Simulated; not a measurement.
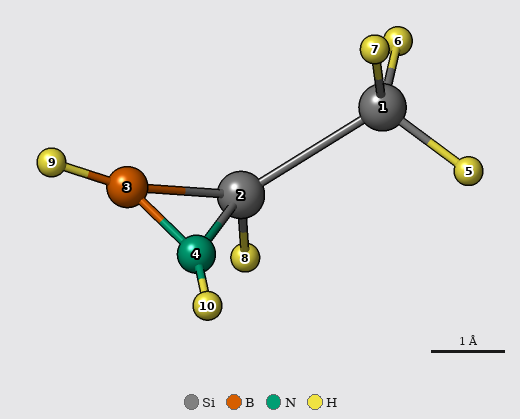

Fig. 1: The structure as given in the input (ball-and-stick view, seen at a tilt; atoms are numbered from 1 in the order of the input). Bond lengths as drawn: B–H 1.19 Å, B–N 1.37 Å, B–Si 1.94 Å, H–N 1.01 Å, H–Si 1.49 Å, N–Si 1.77 Å and Si–Si 2.33 Å.

## Run report: BSi₂NH₆, molecular dynamics (part 1 of 2)

- system: BSi₂NH₆
- method: RKS PBE/def2-SVP

The geometry comes from this level: PBE0-D4/def2-TZVP. Figures and captions count atoms from 1; the log counts them from 0 in places.

Input file
```yaml
crystal:
  periodic: [false, false, false]
  atoms:
    - {symbol: Si, position_ang: [-1.417372, 0.853242, -0.806393]}
    - {symbol: Si, position_ang: [-0.140907, -0.742570, 0.318918]}
    - {symbol: B, position_ang: [1.374443, -0.360196, 1.467599]}
    - {symbol: N, position_ang: [1.608966, -0.580698, 0.133379]}
    - {symbol: H, position_ang: [-1.465337, 0.596615, -2.273105]}
    - {symbol: H, position_ang: [-2.813842, 0.837793, -0.290652]}
    - {symbol: H, position_ang: [-0.834516, 2.202891, -0.579717]}
    - {symbol: H, position_ang: [-0.643073, -2.127674, 0.092947]}
    - {symbol: H, position_ang: [2.017774, -0.115951, 2.435061]}
    - {symbol: H, position_ang: [2.396963, -0.614654, -0.495037]}
basis:
  gaussian: {orbitals: def2-SVP}
hamiltonian: {xc: {name: PBE}}
md: {timestep: 1 fs, n_steps: 20, ensemble: nvt_nose_hoover, temperature: 1000, initial_velocities: maxwell_boltzmann, seed: 179}
```

Machine: 2 threads of Arm Neoverse V1, 23 GiB of memory available, shared host.

Command:
```bash
dft run in.yaml --threads 2 --pin off --events-out ev --progress --plain --max-ram 4352MiB
```

The program's output
```
Functional definition: PBE
  name "PBE"
  cite "Perdew, Burke & Ernzerhof, Phys. Rev. Lett. 77, 3865 (1996) doi:10.1103/PhysRevLett.77.3865"
  parent pbe
  parameter kappa = 0.804
  parameter beta = 0.06672455060314922
  exchange = pbe_x(kappa = kappa, mu = beta*pi^2/3)
  correlation = pbe_c(beta = beta)
1066 factors; their error is unknown
mean field evaluation 1: about -17992.5261 eV, gradient 6.0e1 eV
mean field evaluation 2: about -17952.2210 eV, gradient 1.3e2 eV
mean field evaluation 4: about -18000.6993 eV, gradient 1.1e1 eV
mean field evaluation 8: about -18001.0772 eV, gradient 1.3e-1 eV
mean field evaluation 16: about -18000.9963 eV, gradient 3.5e-4 eV
mean field -18000.99633524 eV, -661.5244138064 hartree, gradient 3.3e-5 eV, S^2 0.000000; 0 other end points of the search recorded, 0 dependent functions left out
the calculation of the forces begins
reference -18000.99637507 eV, -661.5244152704 hartree; 23, 23 occupied and 71, 71 virtual orbitals, 1066 factors
md step     0: t =     0.00 fs  T =  1000.0 K  F+E_penalty+E_count = -18000.99633524 eV  E_kin = 1.034080 eV  conserved = -17999.96225524 eV  (27 SCF iters)
these checks for a lower state are left out or cut short: starts, cluster_reference, orbital_swaps, neighbouring_geometries, increment
1066 factors; their error is unknown
mean field -18000.96046142 eV, -661.5230954680 hartree, gradient 2.7e-5 eV, S^2 0.000000; 0 other end points of the search recorded, 0 dependent functions left out
[... from here on the field's lines of each further geometry are left out, up to the last ...]
md step     1: t =     1.00 fs  T =   965.7 K  F+E_penalty+E_count = -18000.96046142 eV  E_kin = 0.998602 eV  conserved = -17999.96186076 eV  (28 SCF iters)
md step     2: t =     2.00 fs  T =   873.9 K  F+E_penalty+E_count = -18000.86318004 eV  E_kin = 0.903697 eV  conserved = -17999.95949246 eV  (29 SCF iters)
md step     3: t =     3.00 fs  T =   759.6 K  F+E_penalty+E_count = -18000.74236770 eV  E_kin = 0.785529 eV  conserved = -17999.95687668 eV  (30 SCF iters)
md step     4: t =     4.00 fs  T =   660.3 K  F+E_penalty+E_count = -18000.63891678 eV  E_kin = 0.682828 eV  conserved = -17999.95618656 eV  (29 SCF iters)
md step     5: t =     5.00 fs  T =   588.3 K  F+E_penalty+E_count = -18000.56536557 eV  E_kin = 0.608353 eV  conserved = -17999.95720698 eV  (29 SCF iters)
md step     6: t =     6.00 fs  T =   530.8 K  F+E_penalty+E_count = -18000.50690495 eV  E_kin = 0.548845 eV  conserved = -17999.95838769 eV  (30 SCF iters)
md step     7: t =     7.00 fs  T =   470.0 K  F+E_penalty+E_count = -18000.44404432 eV  E_kin = 0.485983 eV  conserved = -17999.95855689 eV  (30 SCF iters)
md step     8: t =     8.00 fs  T =   401.9 K  F+E_penalty+E_count = -18000.37231390 eV  E_kin = 0.415567 eV  conserved = -17999.95743731 eV  (30 SCF iters)
md step     9: t =     9.00 fs  T =   339.5 K  F+E_penalty+E_count = -18000.30667087 eV  E_kin = 0.351088 eV  conserved = -17999.95648368 eV  (30 SCF iters)
md step    10: t =    10.00 fs  T =   294.6 K  F+E_penalty+E_count = -18000.26058487 eV  E_kin = 0.304634 eV  conserved = -17999.95707484 eV  (31 SCF iters)
md step    11: t =    11.00 fs  T =   263.1 K  F+E_penalty+E_count = -18000.22807053 eV  E_kin = 0.272086 eV  conserved = -17999.95734701 eV  (31 SCF iters)
md step    12: t =    12.00 fs  T =   245.3 K  F+E_penalty+E_count = -18000.20775637 eV  E_kin = 0.253695 eV  conserved = -17999.95567925 eV  (31 SCF iters)
md step    13: t =    13.00 fs  T =   262.7 K  F+E_penalty+E_count = -18000.22388899 eV  E_kin = 0.271642 eV  conserved = -17999.95416070 eV  (31 SCF iters)
md step    14: t =    14.00 fs  T =   333.0 K  F+E_penalty+E_count = -18000.29752484 eV  E_kin = 0.344342 eV  conserved = -17999.95549018 eV  (31 SCF iters)
md step    15: t =    15.00 fs  T =   437.6 K  F+E_penalty+E_count = -18000.40867707 eV  E_kin = 0.452495 eV  conserved = -17999.95905169 eV  (30 SCF iters)
md step    16: t =    16.00 fs  T =   529.0 K  F+E_penalty+E_count = -18000.50494078 eV  E_kin = 0.547066 eV  conserved = -17999.96150663 eV  (30 SCF iters)
md step    17: t =    17.00 fs  T =   574.3 K  F+E_penalty+E_count = -18000.54975740 eV  E_kin = 0.593823 eV  conserved = -17999.96049139 eV  (30 SCF iters)
md step    18: t =    18.00 fs  T =   584.6 K  F+E_penalty+E_count = -18000.55650605 eV  E_kin = 0.604515 eV  conserved = -17999.95757205 eV  (29 SCF iters)
md step    19: t =    19.00 fs  T =   595.4 K  F+E_penalty+E_count = -18000.56569330 eV  E_kin = 0.615659 eV  conserved = -17999.95671071 eV  (29 SCF iters)
the calculation of the forces begins
reference -18000.59043637 eV, -661.5094972981 hartree; 23, 23 occupied and 71, 71 virtual orbitals, 1066 factors
1066 factors; their error is unknown
mean field evaluation 192: about -18000.5903 eV, gradient 1.8e-1 eV
mean field -18000.59039630 eV, -661.5094958255 hartree, gradient 1.3e-5 eV, S^2 0.000000; 1 other end points of the search recorded, 0 dependent functions left out
the calculation of the forces begins
reference -18000.59043637 eV, -661.5094972981 hartree; 23, 23 occupied and 71, 71 virtual orbitals, 1066 factors
md step    20: t =    20.00 fs  T =   618.8 K  F+E_penalty+E_count = -18000.59039630 eV  E_kin = 0.639910 eV  conserved = -17999.95834209 eV  (29 SCF iters)
```

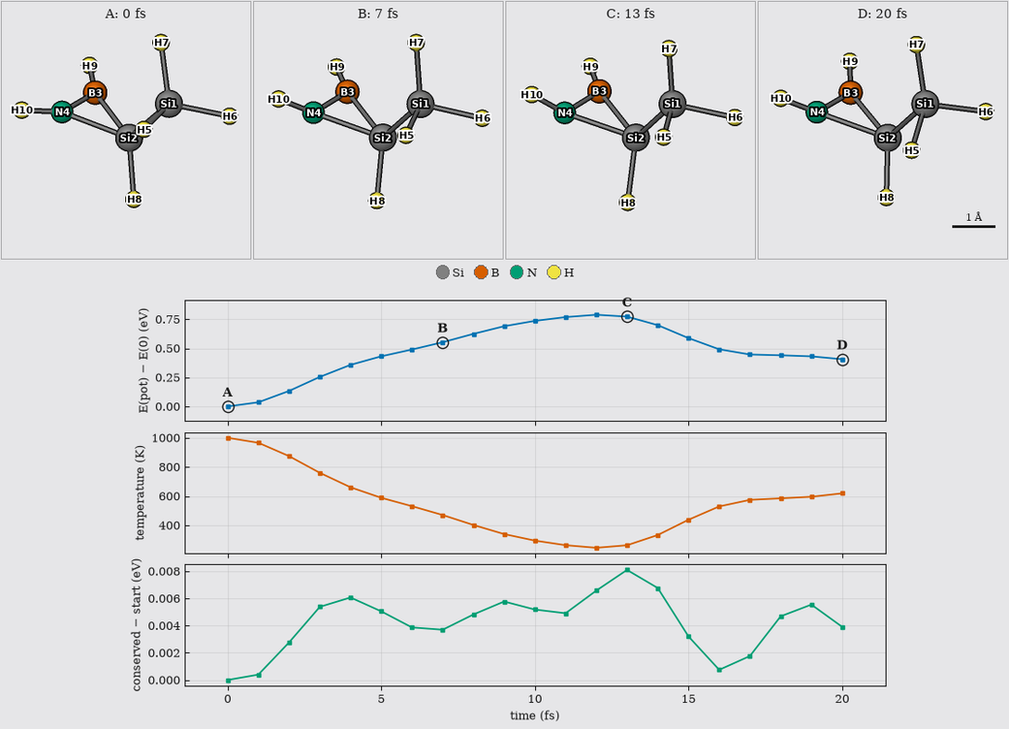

Fig. 2: Frames of the molecular dynamics (ball-and-stick, seen at a tilt) above the curves, on which the letters mark them. The trajectory kept here has 21 frames over 20 fs. The temperature starts at 1000 K, ranges from 245 to 1000 K and averages 431 K over the second half. The potential energy ends 0.406 eV above its first value. The conserved quantity stays within 0.0081 eV. After an unweighted best fit of the last frame on the first, the root-mean-square displacement is 0.29 Å.

```
Total energy: -18000.59043637 eV, -661.5094972981 hartree
Atom 0 at    -1.396714     0.849694    -0.797254 Å, force    -0.927366     0.245531    -1.590624 eV/Å
Atom 1 at    -0.194047    -0.721523     0.292658 Å, force     2.259384     0.568314     1.026495 eV/Å
Atom 2 at     1.411438    -0.388986     1.498771 Å, force    -0.303282    -0.156725     0.058572 eV/Å
Atom 3 at     1.668281    -0.606606     0.158450 Å, force    -0.792607     0.504443     0.567068 eV/Å
Atom 4 at    -1.800274     0.167791    -2.209602 Å, force     0.331541     0.804709     1.141096 eV/Å
Atom 5 at    -2.637798     0.809333     0.053185 Å, force    -0.250493     0.208020    -0.110016 eV/Å
Atom 6 at    -0.958369     2.316386    -0.982387 Å, force    -0.045576    -0.638929     0.102128 eV/Å
Atom 7 at    -0.651980    -1.978804    -0.263969 Å, force    -0.337118    -1.079680    -0.211849 eV/Å
Atom 8 at     1.977555    -0.046407     2.552555 Å, force    -0.308344    -0.247345    -0.669100 eV/Å
Atom 9 at     2.412877    -0.308080    -0.465919 Å, force     0.373861    -0.208337    -0.313770 eV/Å
Dipole moment:     0.238760     0.091636    -0.156982 e Å
```

Trajectory as extended XYZ (Å, eV, eV/Å), 21 frames, from step=0 to step=20
```
10
Properties=species:S:1:pos:R:3:forces:R:3 step=0 time_fs=0.0 energy=-18000.99633 temperature=1000.0
Si   -1.4174    0.8532   -0.8064    0.1030  -0.1413   0.0726
Si   -0.1409   -0.7426    0.3189   -0.8398   0.0590   0.0910
B     1.3744   -0.3602    1.4676   -0.0939   0.0326   0.1941
N     1.6090   -0.5807    0.1334    0.3316   0.0147  -0.0913
H    -1.4653    0.5966   -2.2731   -0.0188  -0.0414  -0.3276
H    -2.8138    0.8378   -0.2907   -0.3055   0.0034   0.1080
H    -0.8345    2.2029   -0.5797    0.1219   0.3044   0.0453
H    -0.6431   -2.1277    0.0929   -0.1029  -0.3094  -0.0621
H     2.0178   -0.1160    2.4351    0.2527   0.1035   0.4259
H     2.3970   -0.6147   -0.4950    0.5517  -0.0254  -0.4559
10
Properties=species:S:1:pos:R:3:forces:R:3 step=1 time_fs=1.0 energy=-18000.96046 temperature=965.7
Si   -1.4121    0.8501   -0.8010    0.0643   0.0582  -0.7639
Si   -0.1476   -0.7397    0.3151   -0.2715   0.5855   0.3033
B     1.3756   -0.3577    1.4661   -0.1337  -0.0704   0.3095
N     1.6120   -0.5877    0.1408    0.4943   0.1507  -0.6162
H    -1.5154    0.5899   -2.3040    0.0970   0.0118   0.2824
H    -2.8047    0.8339   -0.3044   -0.4751  -0.0033   0.2473
H    -0.8627    2.2324   -0.6290    0.1100   0.1096   0.0822
H    -0.6016   -2.1008    0.0814   -0.3949  -0.9259  -0.1878
H     2.0352   -0.1350    2.4239    0.2465   0.1763   0.5252
H     2.3938   -0.5607   -0.5093    0.2631  -0.0925  -0.1821
10
Properties=species:S:1:pos:R:3:forces:R:3 step=2 time_fs=2.0 energy=-18000.86318 temperature=873.9
Si   -1.4068    0.8469   -0.7958   -0.0710   0.3458  -1.4497
Si   -0.1545   -0.7367    0.3113    0.2220   0.9836   0.5097
B     1.3766   -0.3554    1.4648   -0.0850  -0.1368   0.5432
N     1.6153   -0.5946    0.1478    0.8181   0.3417  -1.2912
H    -1.5645    0.5833   -2.3322    0.2325   0.0453   0.7681
H    -2.8001    0.8300   -0.3159   -0.5542  -0.0086   0.3481
H    -0.8899    2.2629   -0.6776    0.0828  -0.1479   0.1252
H    -0.5639   -2.0828    0.0681   -0.6180  -1.4230  -0.3025
H     2.0550   -0.1524    2.4178    0.1558   0.2165   0.4989
H     2.3932   -0.5076   -0.5253   -0.1830  -0.2165   0.2501
10
Properties=species:S:1:pos:R:3:forces:R:3 step=3 time_fs=3.0 energy=-18000.74237 temperature=759.6
Si   -1.4015    0.8439   -0.7911   -0.3260   0.6718  -1.9557
Si   -0.1612   -0.7334    0.3078    0.5948   1.0600   0.6732
B     1.3775   -0.3531    1.4641    0.0355  -0.1813   0.8370
N     1.6192   -0.6013    0.1539    1.0578   0.5781  -1.8781
H    -1.6114    0.5771   -2.3530    0.3676   0.0558   1.0983
H    -2.8008    0.8260   -0.3240   -0.5180  -0.0122   0.4041
H    -0.9163    2.2921   -0.7249    0.0607  -0.4161   0.1815
H    -0.5322   -2.0785    0.0519   -0.7218  -1.6031  -0.3654
H     2.0763   -0.1677    2.4164   -0.0055   0.2330   0.3698
H     2.3908   -0.4566   -0.5388   -0.5450  -0.3860   0.6353
10
Properties=species:S:1:pos:R:3:forces:R:3 step=4 time_fs=4.0 energy=-18000.63892 temperature=660.3
Si   -1.3964    0.8411   -0.7871   -0.6904   0.9859  -2.2937
Si   -0.1677   -0.7296    0.3044    0.8496   0.7293   0.7689
B     1.3784   -0.3510    1.4641    0.1872  -0.2247   1.1010
N     1.6238   -0.6075    0.1587    1.0753   0.8102  -2.2062
H    -1.6548    0.5714   -2.3634    0.4881   0.0458   1.2809
H    -2.8065    0.8218   -0.3282   -0.3734  -0.0135   0.4200
H    -0.9420    2.3172   -0.7705    0.0565  -0.6483   0.2505
H    -0.5073   -2.0895    0.0321   -0.7042  -1.3756  -0.3483
H     2.0975   -0.1808    2.4186   -0.1993   0.2382   0.1907
H     2.3832   -0.4093   -0.5464   -0.6895  -0.5473   0.8363
10
Properties=species:S:1:pos:R:3:forces:R:3 step=5 time_fs=5.0 energy=-18000.56537 temperature=588.3
Si   -1.3914    0.8386   -0.7839   -1.1225   1.2510  -2.4850
Si   -0.1740   -0.7256    0.3013    1.0338   0.0874   0.8025
B     1.3796   -0.3491    1.4651    0.3260  -0.2841   1.2531
N     1.6292   -0.6132    0.1620    0.8314   0.9835  -2.1940
H    -1.6935    0.5662   -2.3614    0.5850   0.0184   1.3325
H    -2.8157    0.8176   -0.3284   -0.1554  -0.0121   0.4083
H    -0.9673    2.3362   -0.8137    0.0748  -0.8128   0.3263
H    -0.4892   -2.1136    0.0091   -0.6107  -0.8309  -0.2568
H     2.1169   -0.1916    2.4226   -0.3822   0.2419   0.0178
H     2.3690   -0.3673   -0.5459   -0.5802  -0.6422   0.7954
10
Properties=species:S:1:pos:R:3:forces:R:3 step=6 time_fs=6.0 energy=-18000.50690 temperature=530.8
Si   -1.3869    0.8366   -0.7816   -1.5647   1.4449  -2.5425
Si   -0.1799   -0.7216    0.2986    1.2004  -0.6642   0.8027
B     1.3810   -0.3474    1.4672    0.4193  -0.3671   1.2462
N     1.6352   -0.6183    0.1638    0.3407   1.0533  -1.8287
H    -1.7267    0.5612   -2.3468    0.6511  -0.0255   1.2634
H    -2.8265    0.8132   -0.3247    0.0881  -0.0075   0.3831
H    -0.9918    2.3473   -0.8538    0.1150  -0.8916   0.4011
H    -0.4769   -2.1457   -0.0164   -0.4972  -0.1666  -0.1237
H     2.1325   -0.2001    2.4268   -0.5200   0.2490  -0.1071
H     2.3493   -0.3314   -0.5377   -0.2327  -0.6247   0.5056
```

The run behind this (10 atoms in its input) took 35 s of wall time on 2 threads of Arm Neoverse V1. The machine was shared, and the program was a development build.
